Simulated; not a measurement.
**Run report: CaWO4, single-point calculation**

System: CaWO4 (12 atoms in the cell).
Method: DFT, r2SCAN, plane waves, PAW, no spin polarisation.

The structure derives from a Materials Project entry. The geometry comes from this level: r2SCAN. It belongs to a series of runs on one base structure; here: volume +3%. Figures and captions count atoms from 1; the log counts them from 0 in places.

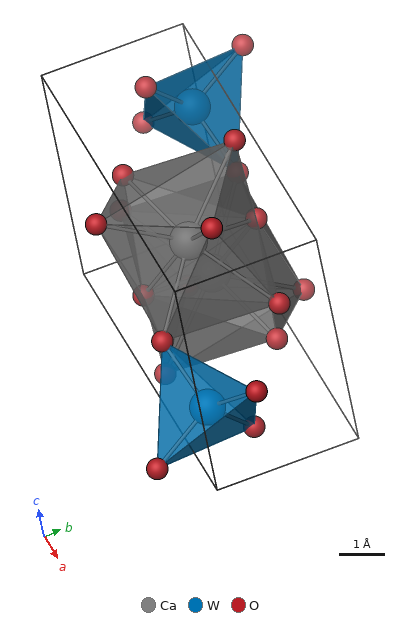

Figure 1. The structure (polyhedral view of the cell of the calculation, seen slightly off an axis; polyhedra are completed across the faces of the cell).

## Results in brief

- outcome: converged
- space group (tolerance 0.01 Å): I4₁/a (88)
- electrons treated: 96
- free energy: −29000.2379 eV
- Fermi energy: 6.557 eV
- gap on the k-point mesh: 4.44 eV
- pressure: −5.43 GPa
- largest force (length of the vector): 0.712 eV/Å
- hardware: 2 threads of Intel Xeon @ 2.50GHz (Skylake/Cascade Lake), 12 GiB of memory available, shared host
- wall time: 20 s (CPU time 39 s)
- peak memory: 1 GiB

Spin–orbit coupling is left out, which matters for W. The cell is under a tension of 5.4 GPa at this level, so it is not at its equilibrium volume.

## Input file
```yaml
crystal:
  lattice:
    - [3.7431505986, -5.7265014686, -0.0485509607]
    - [3.7431505986, 5.7265014686, -0.0485509607]
    - [-3.6940741058, 0.0, 3.7925359102]
  atoms:
    - { symbol: Ca, position: [0.6250220758, 0.3749779242, 0.75] }
    - { symbol: Ca, position: [0.3749779242, 0.6250220758, 0.25] }
    - { symbol: W, position: [0.1249371454, 0.8750628546, 0.75] }
    - { symbol: W, position: [0.8750628546, 0.1249371454, 0.25] }
    - { symbol: O, position: [0.9424236167, 0.3644286092, 0.16214095] }
    - { symbol: O, position: [0.6355713908, 0.0575763833, 0.33785905] }
    - { symbol: O, position: [0.0575763833, 0.6355713908, 0.83785905] }
    - { symbol: O, position: [0.3644286092, 0.9424236167, 0.66214095] }
    - { symbol: O, position: [0.2802748952, 0.2023683886, 0.1448380446] }
    - { symbol: O, position: [0.7976316114, 0.7197251048, 0.3551619554] }
    - { symbol: O, position: [0.7197251048, 0.7976316114, 0.8551619554] }
    - { symbol: O, position: [0.2023683886, 0.2802748952, 0.6448380446] }
kpoints:
  mp_grid: { grid: [4, 4, 6] }
hamiltonian:
  xc: r2scan
scf:
  occupations: { method: fixed }
  n_extra_bands: 7
output:
  forces: true
  stress: true
  eigenvalues: true
```

Launched with:
```bash
dft run input.yaml --threads 2 --pin off --max-ram 3686MiB --backend cpu --events-out ev --progress --plain --runs-dir out
```

## The program's output
```
scf.n_extra_bands = 7 over 48 filled bands (N_el = 96.0): the run solves 55 bands
Engine: dft, x86_64-unknown-linux-gnu
Pseudopotentials: kind: paw
Pseudopotential: Ca, paw, valence charge 10, recommended cutoff 500 eV (meta_gga), Ca.paw
Pseudopotential: W, paw, valence charge 14, recommended cutoff 500 eV (meta_gga), W.paw
Pseudopotential: O, paw, valence charge 6, recommended cutoff 500 eV (meta_gga), O.paw
Functional definition: r2SCAN
  parameter k0 = 0.174
  parameter k1 = 0.065
  parameter a1 = 4.9479
  exchange = r2scan_x(k0 = k0, k1 = k1, a1 = a1)
  correlation = r2scan_c
Crystal: 12 atoms, lattice volume = 160.533 Å³
Basis set: ecut = 500 eV, 4077 PW (Γ), exchange–correlation on 200×200×160 points (64 copies of the dense FFT grid, shifted against one another)
Bands: 55, of which v1, the nominal top of the filled ones, is band 48 counted from 1 (47 counted from 0)
Symmetry: 4 space group operations
Space group: C2/c (ITA 15), of the structure as read, at distance tolerance 5.4e-5 Å
k-points: 34 of 96
Non-local potential: Ca, projectors of the file, l = 0: 3, l = 1: 2, l = 2: 2
Non-local potential: W, projectors of the file, l = 0: 3, l = 1: 2, l = 2: 2, l = 3: 1
Non-local potential: O, projectors of the file, l = 0: 2, l = 1: 2, l = 2: 1
PAW form: soft (Blöchl's): semilocal exchange-correlation on the pseudo side does not see the compensation charge
PAW frozen core: Ca, regenerated for the run's functional (the file was generated under x = pbe(κ = 0.804, μ = 0.2195149727645171), c = pbe(β = 0.06672455060314922))
PAW frozen core: W, regenerated for the run's functional (the file was generated under x = pbe(κ = 0.804, μ = 0.2195149727645171), c = pbe(β = 0.06672455060314922))
PAW frozen core: O, regenerated for the run's functional (the file was generated under x = pbe(κ = 0.804, μ = 0.2195149727645171), c = pbe(β = 0.06672455060314922))
PAW one-centre angular grid: Ca, 302 points (default); XC on 160 Gauss nodes
PAW one-centre angular grid: W, 590 points (default); XC on 160 Gauss nodes
PAW one-centre angular grid: O, 302 points (default); XC on 160 Gauss nodes
Initial density: superposition of atomic densities (neutral atoms: chi_scale 0, normalization atom), corrected by the library's trained network
Initial wavefunctions: pseudopotential atomic-orbital guess
Functional: x = r2scan, c = r2scan; τ floored in thin density (d = 2e-4 eV/Å³)
SCF iter   1: F=—  HF=-29000.085070 eV  |F-HF|=—  |Δ(HF+E_count)|=         —  Δρ=9.69e-3  dr2=1.99e-1  dr2_τ=7.33e-1  ethr=1.77e-3  ⟨swp⟩=5.0  Hψ=6530  notcnv=0  defer=158
preconditioner: auto → Resta (q_TF=auto, 2.504 Å⁻¹)  ε∞=4.4  [insulator: Δε(μ)=4.613 eV  Ē_g=13.886 eV  n_scr=36 (ndim 8)  ℏωp=25.5 eV  f_vac=0.043  ε∞_Penn≈4.4]
SCF iter   2: F=—  HF=-29000.238469 eV  |F-HF|=—  |Δ(HF+E_count)|=   1.53e-1  Δρ=5.35e-3  dr2=1.62e-2  dr2_τ=1.36e-2  ethr=2.07e-4  ⟨swp⟩=2.0  Hψ=3340  notcnv=0  defer=159
SCF iter   3: F=—  HF=-29000.238520 eV  |F-HF|=—  |Δ(HF+E_count)|=   5.14e-5  Δρ=2.45e-3  dr2=5.90e-3  dr2_τ=4.96e-4  ethr=1.69e-5  ⟨swp⟩=2.0  Hψ=2658  notcnv=0  defer=170
SCF iter   4: F=—  HF=-29000.238016 eV  |F-HF|=—  |Δ(HF+E_count)|=   5.05e-4  Δρ=4.06e-4  dr2=1.81e-4  dr2_τ=3.27e-5  ethr=6.15e-6  ⟨swp⟩=2.0  Hψ=3130  notcnv=0  defer=170
SCF iter   5: F=—  HF=-29000.238071 eV  |F-HF|=—  |Δ(HF+E_count)|=   5.58e-5  Δρ=1.05e-4  dr2=2.30e-5  dr2_τ=1.80e-6  ethr=1.89e-7  ⟨swp⟩=3.0  Hψ=3972  notcnv=0  defer=129
SCF iter   6: F=—  HF=-29000.237933 eV  |F-HF|=—  |Δ(HF+E_count)|=   1.39e-4  Δρ=1.87e-5  dr2=5.21e-7  dr2_τ=7.09e-8  ethr=2.39e-8  ⟨swp⟩=2.0  Hψ=2547  notcnv=0  defer=102
SCF iter   7: F=—  HF=-29000.237933 eV  |F-HF|=—  |Δ(HF+E_count)|=   3.75e-7  Δρ=1.11e-5  dr2=1.95e-7  dr2_τ=2.04e-8  ethr=1.04e-10  ⟨swp⟩=13.2  Hψ=10291  notcnv=0
SCF iter   8: F=-29000.237933 eV  HF=-29000.237933 eV  |F-HF|=2.28e-8  |Δ(HF+E_count)|=   1.04e-8  Δρ=4.84e-6  dr2=3.72e-8  dr2_τ=4.83e-9  ethr=1.04e-10  ⟨swp⟩=5.0  Hψ=6695  notcnv=0
SCF 1 converged in 8 iterations: F = -29000.237933 eV  dr2 = 3.72e-8
  greatest PAW one-centre occupation: 0.999 electrons in one spin orbital (limit 2), on the W atom at site 3 (counted from 0), in its partial waves of l = 0
```

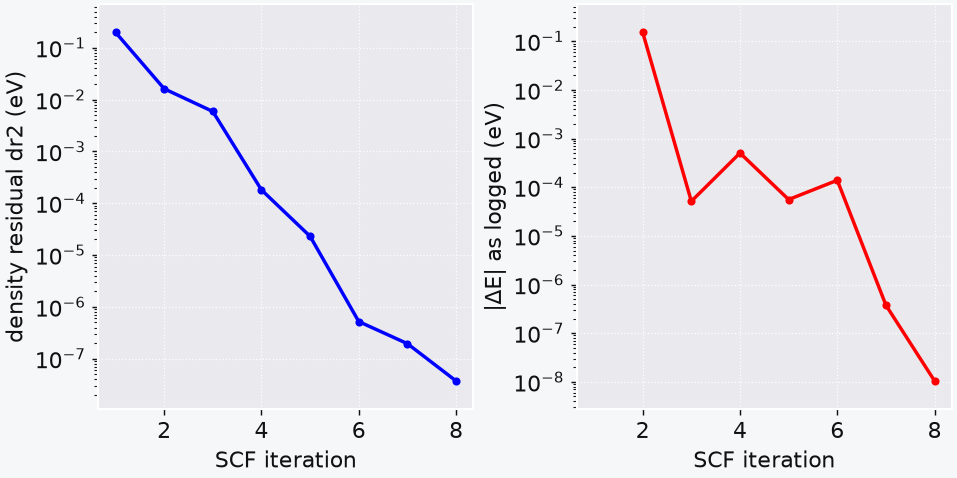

Figure 2. Convergence of the self-consistent field: density residual dr2 and size of the energy change against the SCF iteration. The residual falls at every step.

```
SCF converged after 8 iterations
Free energy (F): -29000.237933 eV
Harris-Foulkes:  -29000.237933 eV  (|F-HF|=2.28e-8)
Internal energy: -29000.237933 eV  (E = F + TS)
E sigma→0 (E₀):  -29000.237933 eV
Fermi energy:    6.557234 eV
--- Per-component energies (eV) ---
  E_band       = -916.881991
  E_kinetic    = 2853.187509
  E_local      = -6479.129811  (includes V_loc(G=0)·N_el)
  E_nonlocal   = 503.906135
  E_hartree    = 2264.293629
  E_xc         = -1355.551769
  E_vxc        = -1749.443699  (∫ρ·V_xc dr)
  E_paw        = -20190.471678  (= ΣΔE_a)
  E_vpaw       = -679.681976  (= ΣTr[D̂ρ^β])
  E_aug_tail   = 0.008282  (compensation charges beyond the density's cutoff)
  E_vtau       = 105.681288  (kinetic-family band-sum trace: ∫τ·v_τ [+ j·A + Jᵃ·Aᵃ] dr)
  E_ewald      = -6594.607473
  E_core_change = -1.872755  (= ΣΔE_core)
  E_smearing   = -0.000000  (= −TS)
  E_closure    = -0.000000  (closes the sum)
  Σ components = -29000.237933   (vs F -29000.237933, Δ=0.00e0)
--- Forces (eV/Å), atoms counted from 1 ---
  atom   1  Ca     0.00000000     0.00104087    -0.00000000
  atom   2  Ca     0.00000000    -0.00104087     0.00000000
  atom   3  W      0.00000000    -0.00181339    -0.00000000
  atom   4  W     -0.00000000     0.00181339     0.00000000
  atom   5  O     -0.57759295    -0.39418408     0.12611794
  atom   6  O      0.57759295    -0.39418408    -0.12611794
  atom   7  O      0.57759295     0.39418408    -0.12611794
  atom   8  O     -0.57759295     0.39418408     0.12611794
  atom   9  O     -0.12700839    -0.39346839    -0.57931030
  atom  10  O      0.12700839    -0.39346839     0.57931030
  atom  11  O      0.12700839     0.39346839     0.57931030
  atom  12  O     -0.12700839     0.39346839    -0.57931030
  max |Σ_I F_I| component: 2.78e-17 eV/Å
--- Stress (GPa, compression-positive) ---
       -5.589178       0.000000      -0.000829
        0.000000      -5.109535       0.000000
       -0.000801       0.000000      -5.599665
  P = ⅓ Tr σ = -5.4328 GPa (-54.328 kbar)
--- Band table (eV; the first three rows and the last of 34) ---
  k-point 0: bands = ["-68.9137", "-68.9130", "-32.6492", "-32.6358", "-32.6354", "-32.6297", "-32.6293", "-32.6239", "-32.5174", "-32.5039", "-12.9732", "-12.8122", "-12.8119", "-12.8068", "-12.8066", "-12.6333", "-11.6419", "-10.6326", "-10.5274", "-10.3855", "-10.3806", "-10.3799", "-10.2819", "-10.2807", "1.9854", "2.3270", "2.3271", "2.3275", "2.4901", "2.7572", "3.0435", "3.4903", "3.4921", "3.5067", "3.5809", "3.9454", "4.6584", "4.6593", "4.9755", "5.3423", "5.3824", "5.3838", "5.4476", "5.4498", "5.9150", "6.2332", "6.5559", "6.5572", "10.9993", "11.4492", "11.6947", "11.6995", "13.0685", "13.1374", "13.1410"]
  k-point 1: bands = ["-68.9137", "-68.9131", "-32.6486", "-32.6373", "-32.6354", "-32.6323", "-32.6291", "-32.6238", "-32.5138", "-32.5044", "-12.9757", "-12.8624", "-12.8371", "-12.8150", "-12.7864", "-12.6286", "-11.4435", "-10.7051", "-10.4855", "-10.4687", "-10.4506", "-10.3362", "-10.2965", "-10.2761", "2.0353", "2.1301", "2.3323", "2.5702", "2.6703", "2.8693", "3.0383", "3.3699", "3.3747", "3.4513", "3.6159", "3.9852", "4.5205", "4.7316", "4.8795", "5.2453", "5.4176", "5.4425", "5.5172", "5.5509", "6.0077", "6.1590", "6.3109", "6.4738", "11.0854", "11.5095", "11.6057", "11.7848", "12.9587", "13.0358", "13.3567"]
  k-point 2: bands = ["-68.9135", "-68.9132", "-32.6469", "-32.6406", "-32.6347", "-32.6341", "-32.6275", "-32.6244", "-32.5100", "-32.5069", "-12.9668", "-12.8914", "-12.8829", "-12.8192", "-12.7300", "-12.6353", "-11.1111", "-10.9078", "-10.6638", "-10.4765", "-10.4673", "-10.3569", "-10.2609", "-10.2285", "2.0877", "2.2782", "2.3267", "2.5992", "2.7639", "2.8917", "3.1640", "3.3776", "3.3948", "3.4742", "3.6201", "3.9385", "4.6100", "4.7433", "4.7717", "5.1058", "5.3414", "5.4732", "5.5363", "5.7279", "5.8060", "6.0288", "6.1809", "6.2965", "11.1773", "11.3788", "11.6438", "11.8051", "12.7268", "13.0071", "13.3138"]
  k-point 33: bands = ["-68.9134", "-68.9134", "-32.6439", "-32.6439", "-32.6339", "-32.6339", "-32.6256", "-32.6256", "-32.5092", "-32.5092", "-12.9375", "-12.9375", "-12.8370", "-12.8370", "-12.6718", "-12.6718", "-11.0302", "-11.0302", "-10.5978", "-10.5978", "-10.4201", "-10.4201", "-10.2138", "-10.2138", "2.1666", "2.1666", "2.4803", "2.4803", "2.9095", "2.9095", "3.2560", "3.2560", "3.5569", "3.5569", "3.8020", "3.8020", "4.5601", "4.5601", "4.9595", "4.9595", "5.3806", "5.3806", "5.5400", "5.5400", "6.0122", "6.0122", "6.1274", "6.1274", "11.2129", "11.2129", "11.7422", "11.7422", "12.9817", "12.9817", "13.3219"]
```

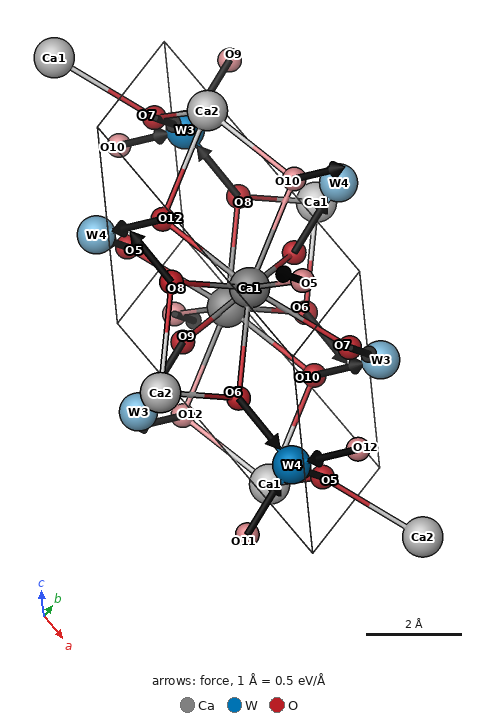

Figure 3. Forces on the atoms as black arrows (ball-and-stick view of the cell of the calculation, seen slightly off an axis; neighbours outside the cell are drawn fainter; atoms are numbered from 1 in the order of the input); the smallest are left out. The largest act on all 8 O atoms (0.71 eV/Å). The geometry is not a stationary point of this energy.

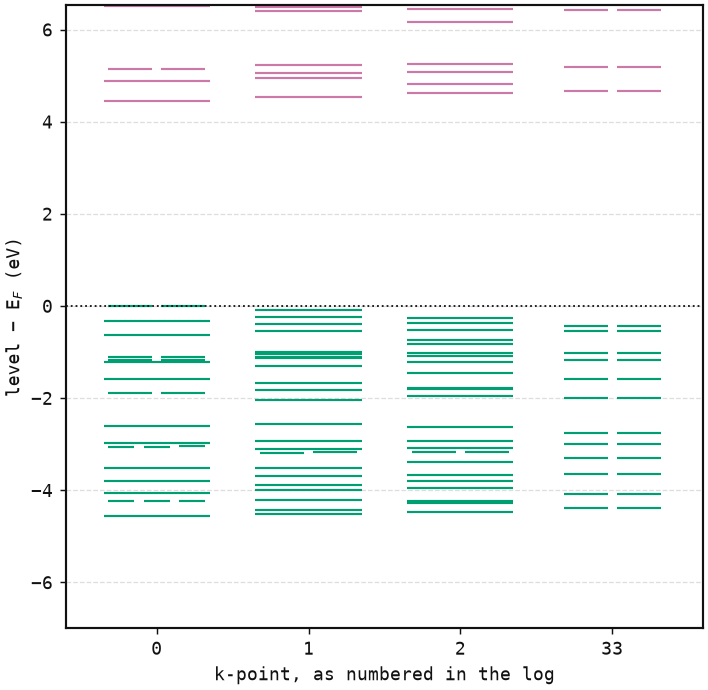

Figure 4. Kohn–Sham levels near the Fermi level (dotted) at the few k-points that the log prints; levels within 0.02 eV of each other stand side by side. Among these points the highest filled and lowest empty levels are 4.44 eV apart, which is the gap on the mesh.
